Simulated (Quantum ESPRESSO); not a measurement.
# The Ti K edge of TiSe: what the core hole does

TiSe, hexagonal, space group P6₃/mmc (No. 194), with a = 3.559 Å and c = 6.220 Å. The absorbing Ti atom has six Se at 2.58 Å as nearest neighbours. The Ti K edge was computed with LDA in Quantum ESPRESSO's XSpectra, from dipole transitions into the empty bands. The lines are broadened by a Lorentzian of 0.47 eV half width that widens to 1.75 eV at 25 eV.

Both curves are for the same site and scaled to the same mean over the first 20 eV, so a change of the whole doesn't show. Each counts energy from its own Fermi level.

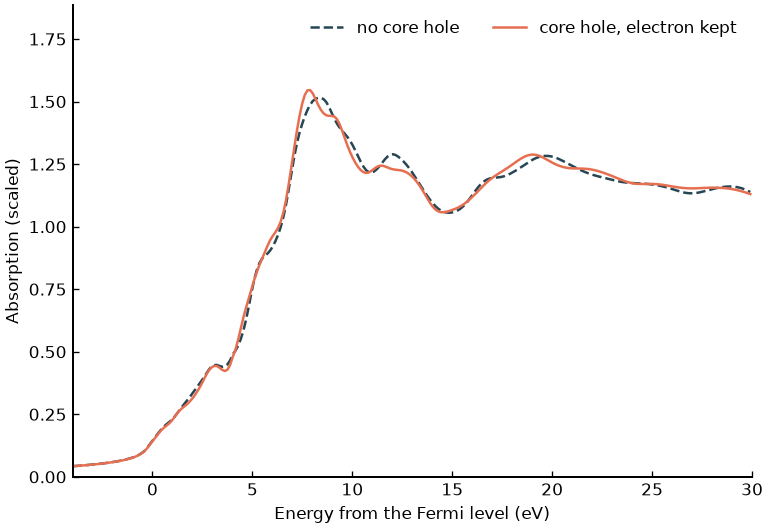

Point by point the curves differ by up to 5 % of the greatest height. A strong maximum moves from 8.4 to 7.8 eV. Quadrupole transitions into the 3d states, which add to the pre-edge, are left out. Only 6.2 Å part a hole from its images, so a larger cell could change the shape somewhat.

What the underlying runs cost (LDA, TiSe, cutoff 40 Ry), all on 4 MPI ranks of Arm Neoverse V1, shared host:

| program | run | atoms | k-mesh | core hole | wall time |
| --- | --- | --- | --- | --- | --- |
| Quantum ESPRESSO's pw.x | SCF | 4 | 9×9×5 | – | 9.8 s |
| Quantum ESPRESSO's xspectra.x | absorption spectrum | 4 | 8×8×4 | – | 52 s |
| Quantum ESPRESSO's pw.x | SCF | 12 | 5×5×4 | XCH | 62 s |
| Quantum ESPRESSO's xspectra.x | absorption spectrum | 12 | 5×5×4 | XCH | 2.3 min |

Each time is that of one step. Some steps read the files of earlier runs, which need not all be listed here.

[This study's Quantum ESPRESSO runs used version 7.5.]
